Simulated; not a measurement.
# SiNHO+ (doublet): from Hartree-Fock to the top rungs, def2-QZVPP

Aim: climb from Hartree-Fock through coupled cluster for SiNHO+ (doublet) at one geometry and basis, and see what each rung misses.

Computed with an electronic-structure code, Gaussian basis. Level: def2-QZVPP, core rule «outside noble gas», up to 7 orbitals frozen.

The runs, in order: UHF; ROHF; CCSD(T) on UHF.

2 further runs of the same task are left out: 2 set aside as unsound or not needed. Runs told in other sessions of the task aren't counted.

## Step 1: The geometry

The geometry is a PBE0/def2-TZVP stationary point (not a proven minimum) of the parent state, kept for this charge and spin.

4 atoms, charge 1, spin multiplicity 2.

Atoms are counted from 1 here; the program's logs count them from 0.

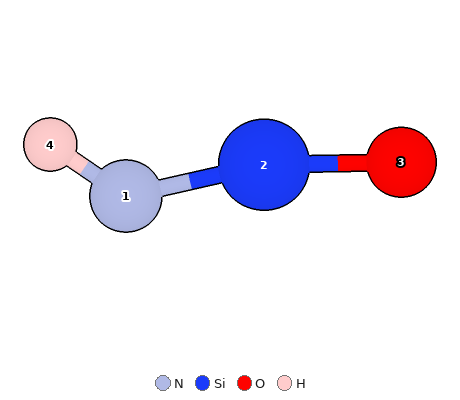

The structure; nitrogen light blue, silicon blue, oxygen red, hydrogen pink; atoms are numbered from 1 in the order of the file.

Coordinates:

```xyz
4
charge 1, multiplicity 2
N     0.00001   -0.23972    0.95385
Si    0.00004   -0.02711   -0.58951
O     0.00000   -0.13042   -2.09511
H    -0.00005    0.39724    1.73077
```

In the tables R marks a restricted open-shell determinant and U an unrestricted one; energies count from the table's Hartree-Fock row.

## Step 2: UHF

in.yaml reads:

```yaml
crystal:
  periodic: [false, false, false]
  atoms:
    - {symbol: N, position_ang: [0.000012, -0.239716, 0.953850]}
    - {symbol: Si, position_ang: [0.000042, -0.027109, -0.589510]}
    - {symbol: O, position_ang: [-0.000001, -0.130416, -2.095112]}
    - {symbol: H, position_ang: [-0.000052, 0.397241, 1.730772]}
basis:
  gaussian: {orbitals: "def2-QZVPP.json"}
total_charge: 1
magnetization: {spin_polarized: true, initial_magnetization: 1}
hamiltonian: {xc: hf}
output: {orbitals: {seedname: orbitals}}
```

Started as:

```
$ dft run in.yaml --threads 1 --pin off --events-out ev --progress --plain --max-ram 2393MiB
```

Standard output:

```text
Functional definition: HF
  name "HF"
  cite "Fock, Z. Phys. 61, 126 (1930) doi:10.1007/BF01340294"
  parent pbe
  exchange = exact_x
  correlation = 0
926 factors; their error is unknown
mean field evaluation 1: about -11379.0563 eV, gradient 5.1e1 eV
mean field evaluation 2: about -11375.0044 eV, gradient 5.9e1 eV
mean field evaluation 4: about -11388.3179 eV, gradient 1.9e0 eV
mean field evaluation 8: about -11388.3423 eV, gradient 9.6e-2 eV
mean field evaluation 16: about -11388.3839 eV, gradient 3.7e-5 eV
mean field evaluation 32: about -11387.9533 eV, gradient 2.2e0 eV
mean field evaluation 64: about -11388.0972 eV, gradient 3.5e-1 eV
mean field evaluation 96: about -11388.0886 eV, gradient 2.1e0 eV
mean field evaluation 128: about -11385.8766 eV, gradient 9.6e-1 eV
mean field evaluation 160: about -11387.7875 eV, gradient 8.1e-1 eV
mean field evaluation 192: about -11386.2548 eV, gradient 2.0e0 eV
mean field evaluation 224: about -11384.9984 eV, gradient 1.6e1 eV
mean field evaluation 256: about -11384.5896 eV, gradient 1.7e1 eV
mean field evaluation 288: about -11383.6510 eV, gradient 1.6e0 eV
mean field evaluation 320: about -11380.3682 eV, gradient 4.1e1 eV
mean field evaluation 352: about -11388.2519 eV, gradient 6.0e-1 eV
mean field evaluation 384: about -11388.2517 eV, gradient 2.0e-1 eV
mean field -11388.38385714 eV, -418.5153874261 hartree, gradient 5.0e-6 eV, S^2 0.767837; 3 other end points of the search recorded, 0 dependent functions left out
reference -11388.38385714 eV, -418.5153874261 hartree; 15, 14 occupied and 199, 200 virtual orbitals, 926 factors
Total energy: -11388.38385714 eV, -418.5153874261 hartree
```

Wall time 64 s (1 thread of Arm Neoverse V2, shared host); peak memory 0.51 GiB.

From the report: ⟨S²⟩ of the determinant 0.768 (pure doublet: 0.75).

## Step 3: ROHF

in.yaml, as its differences from that of step 2:

```diff
@@ -10,3 +10,3 @@
 total_charge: 1
-magnetization: {spin_polarized: true, initial_magnetization: 1}
+magnetization: {spin_polarized: false, initial_magnetization: 1}
 hamiltonian: {xc: hf}
```

The command is unchanged.

Standard output:

```text
Functional definition: HF
  name "HF"
  cite "Fock, Z. Phys. 61, 126 (1930) doi:10.1007/BF01340294"
  parent pbe
  exchange = exact_x
  correlation = 0
926 factors; their error is unknown
mean field evaluation 1: about -11379.0095 eV, gradient 7.1e1 eV
mean field evaluation 2: about -11361.0253 eV, gradient 1.0e2 eV
mean field evaluation 4: about -11387.7478 eV, gradient 1.3e1 eV
mean field evaluation 8: about -11388.2135 eV, gradient 3.0e-1 eV
mean field evaluation 16: about -11379.0543 eV, gradient 7.1e1 eV
mean field evaluation 32: about -11388.1615 eV, gradient 4.0e-1 eV
mean field evaluation 64: about -11387.8790 eV, gradient 1.0e0 eV
mean field evaluation 96: about -11387.0046 eV, gradient 1.8e1 eV
mean field -11388.25543979 eV, -418.5106681754 hartree, gradient 1.9e-5 eV, S^2 0.750000; 2 other end points of the search recorded, 0 dependent functions left out
reference -11388.25543979 eV, -418.5106681754 hartree; 15, 14 occupied and 199, 200 virtual orbitals, 926 factors
Total energy: -11388.25543979 eV, -418.5106681754 hartree
```

It took 16 s on 1 thread of Arm Neoverse V2, shared host; peak memory 0.49 GiB.

## Step 4: CCSD(T) on UHF

in.yaml, as its differences from that of step 3:

```diff
@@ -10,4 +10,3 @@
 total_charge: 1
-magnetization: {spin_polarized: false, initial_magnetization: 1}
-hamiltonian: {xc: hf}
-output: {orbitals: {seedname: orbitals}}
+magnetization: {spin_polarized: true, initial_magnetization: 1}
+correlation: {method: ccsd_t, electrons: outside_noble_gas}
```

Started as:

```
$ dft run in.yaml --threads 4 --pin off --events-out ev --progress --plain --max-ram 9574MiB
```

Standard output:

```text
Functional definition: HF
  name "HF"
  cite "Fock, Z. Phys. 61, 126 (1930) doi:10.1007/BF01340294"
  parent pbe
  exchange = exact_x
  correlation = 0
1304 factors; integrals over basis functions are off by at most 7.0e-4 eV
mean field evaluation 1: about -11379.0912 eV, gradient 5.1e1 eV
mean field evaluation 2: about -11379.0926 eV, gradient 5.1e1 eV
mean field evaluation 4: about -11388.1436 eV, gradient 7.2e0 eV
mean field evaluation 8: about -11388.3803 eV, gradient 4.5e-1 eV
mean field evaluation 16: about -11379.0911 eV, gradient 5.1e1 eV
mean field evaluation 32: about -11388.3432 eV, gradient 2.3e0 eV
mean field evaluation 64: about -11388.2848 eV, gradient 1.3e0 eV
mean field evaluation 96: about -11388.2604 eV, gradient 1.5e-1 eV
mean field evaluation 128: about -11385.1163 eV, gradient 1.1e1 eV
mean field evaluation 160: about -11388.3310 eV, gradient 1.4e0 eV
mean field evaluation 192: about -11385.9161 eV, gradient 1.5e-3 eV
mean field evaluation 224: about -11388.2357 eV, gradient 1.2e-3 eV
mean field evaluation 256: about -11386.3758 eV, gradient 4.2e0 eV
mean field evaluation 288: about -11386.0176 eV, gradient 3.4e-3 eV
mean field evaluation 320: about -11385.7240 eV, gradient 1.5e-2 eV
mean field evaluation 352: about -11386.4150 eV, gradient 2.5e0 eV
mean field evaluation 384: about -11387.8997 eV, gradient 1.7e0 eV
mean field evaluation 416: about -11388.1565 eV, gradient 2.0e0 eV
mean field evaluation 448: about -11381.4748 eV, gradient 6.2e-2 eV
mean field evaluation 480: about -11385.7240 eV, gradient 1.8e-2 eV
mean field evaluation 512: about -11386.0093 eV, gradient 3.6e-1 eV
mean field evaluation 544: about -11386.0645 eV, gradient 2.0e-2 eV
mean field evaluation 576: about -11385.9798 eV, gradient 1.9e0 eV
mean field evaluation 608: about -11385.9159 eV, gradient 5.6e-2 eV
mean field evaluation 640: about -11385.5308 eV, gradient 5.0e-3 eV
mean field evaluation 672: about -11383.8526 eV, gradient 1.1e1 eV
mean field evaluation 704: about -11383.5834 eV, gradient 3.3e-4 eV
mean field evaluation 736: about -11383.4093 eV, gradient 3.4e-1 eV
mean field evaluation 768: about -11383.1554 eV, gradient 2.1e-1 eV
mean field evaluation 800: about -11383.1625 eV, gradient 8.2e-4 eV
mean field evaluation 832: about -11387.6370 eV, gradient 5.8e-1 eV
mean field evaluation 864: about -11381.7213 eV, gradient 5.0e0 eV
mean field evaluation 896: about -11382.2648 eV, gradient 2.6e-2 eV
mean field evaluation 928: about -11387.6251 eV, gradient 6.6e-2 eV
mean field -11388.38408020 eV, -418.5153956235 hartree, gradient 2.6e-6 eV, S^2 0.767837; 22 other end points of the search recorded, 0 dependent functions left out
determinant -11388.38408020 eV, -418.5153956235 hartree, with singles and doubles -11403.24855540 eV, -419.0616550115 hartree
determinant -11388.23573296 eV, -418.5099439630 hartree, with singles and doubles -11402.78466017 eV, -419.0446071761 hartree
determinant -11387.62833905 eV, -418.4876226483 hartree, with singles and doubles -11402.28479633 eV, -419.0262375190 hartree
determinant -11387.62667812 eV, -418.4875616104 hartree, with singles and doubles -11402.37209989 eV, -419.0294458654 hartree
determinant -11387.53553981 eV, -418.4842123392 hartree, with singles and doubles -11402.22279913 eV, -419.0239591638 hartree
determinant -11386.06448951 eV, -418.4301522378 hartree, with singles and doubles -11399.26470481 eV, -418.9152512027 hartree
determinant -11386.01761718 eV, -418.4284297114 hartree, with singles and doubles -11399.25534286 eV, -418.9149071573 hartree
determinant -11385.95436091 eV, -418.4261050864 hartree, with singles and doubles -11399.19921178 eV, -418.9128443782 hartree
determinant -11385.91605344 eV, -418.4246973130 hartree, with singles and doubles -11399.07617043 eV, -418.9083226918 hartree
determinant -11385.91408189 eV, -418.4246248599 hartree, with singles and doubles -11399.25370386 eV, -418.9148469250 hartree
determinant -11385.72399853 eV, -418.4176394251 hartree, with singles and doubles -11398.93403250 eV, -418.9030992194 hartree
determinant -11385.71466018 eV, -418.4172962471 hartree, with singles and doubles -11399.07318357 eV, -418.9082129269 hartree
determinant -11385.53075252 eV, -418.4105377654 hartree, with singles and doubles -11398.82493103 eV, -418.8990898144 hartree
determinant -11388.38408020 eV, -418.5153956235 hartree, with singles and doubles -11403.03816605 eV, -419.0539233456 hartree
determinant -11388.23573296 eV, -418.5099439630 hartree, with singles and doubles -11402.69358569 eV, -419.0412602509 hartree
7 core orbitals not correlated: weight in the atoms' cores, before any rotation towards them, 1.000 or more for the frozen orbitals, at most 0.000 for the correlated occupied ones
reference -11388.38408020 eV, -418.5153956235 hartree; 8, 7 occupied and 199, 200 virtual orbitals, 1304 factors
second order -14.60013896 eV of doubles, -0.00000000 eV of singles
cycle   1  -14.65409132 eV  change   -5.5e-6 eV  update   3.0e-6
perturbative correction -0.77933153 eV, -0.0286399053 hartree
Total energy: -11403.81750305 eV, -419.0825634520 hartree
```

Wall time 6.4 min (4 threads of Arm Neoverse V2, shared host); peak memory 7.7 GiB.

From the report: ⟨S²⟩ of the determinant 0.768 (pure doublet: 0.75); correlation -15.4334 eV; T1 0.035; largest double amplitude 0.05.

## Step 5: The ladder

No level here is safe as a reference; UCCSD(T) serves as a yardstick only. Rows without a time are mean-field rows or come out of runs for another level: lower rungs of the coupled-cluster runs, or the Hartree-Fock search.

| method | energy from the lowest ROHF (kcal/mol) | from UCCSD(T) (kcal/mol) | time |
| --- | --- | --- | --- |
| ROHF | 0.00 | +358.87 |  |
| UHF | -2.97 | +355.90 |  |
| UMP2 | -339.65 | +19.22 |  |
| UCCSD | -340.90 | +17.97 |  |
| UCCSD(T) | -358.87 | 0 | 6.4 min |

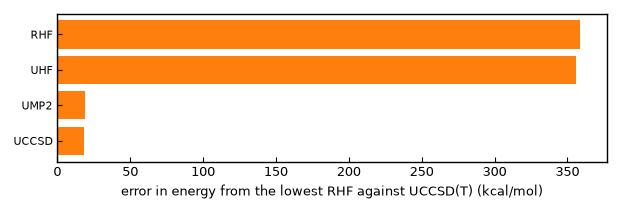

Error of each method against UCCSD(T).

## Step 6: Summary of results

| quantity | value |
| --- | --- |
| UCCSD(T) from the ROHF energy | -15.5621 eV |
| UMP2 from UCCSD(T) | +19.22 kcal/mol |
